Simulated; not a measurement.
# How the lattice of Pb takes up heat

Lead (Pb, space group Fm3̄m, No. 225), a = 5.040 Å. The phonons behind the curve were computed with PBE by density-functional perturbation theory on 4 × 4 × 4 wavevectors (a plane-wave cutoff of 420 eV and 20 × 20 × 20 k-points), at the computed lattice constants.

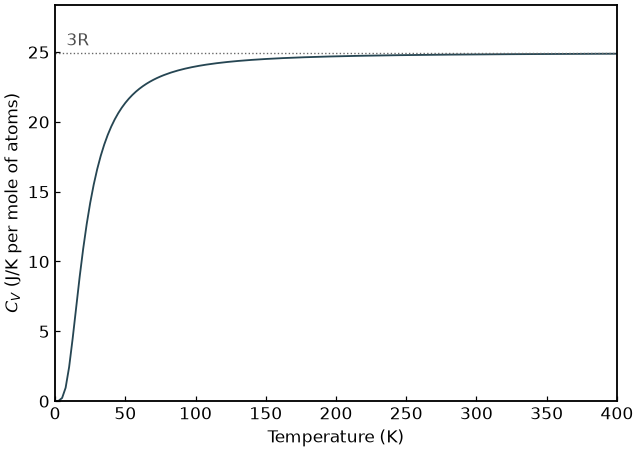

At 300 K the heat capacity is 24.8 J/K per mole of atoms, 100 % of the classical 3R = 24.9. Half of 3R is reached at 22 K and 90 % at 61 K. The highest phonon frequency is 67 cm⁻¹, which corresponds to 97 K: far below that temperature the stiffest modes are hardly excited. The calculation is harmonic and at constant volume, so a measured heat capacity at constant pressure lies somewhat higher at high temperature.

Cost of the run (DFPT phonons, PBE, Pb, 1 atom, k-mesh 20×20×20, cutoff 420 eV, q-mesh 4×4×4): 4 min of wall time on 4 threads of Arm Neoverse V2, shared host.
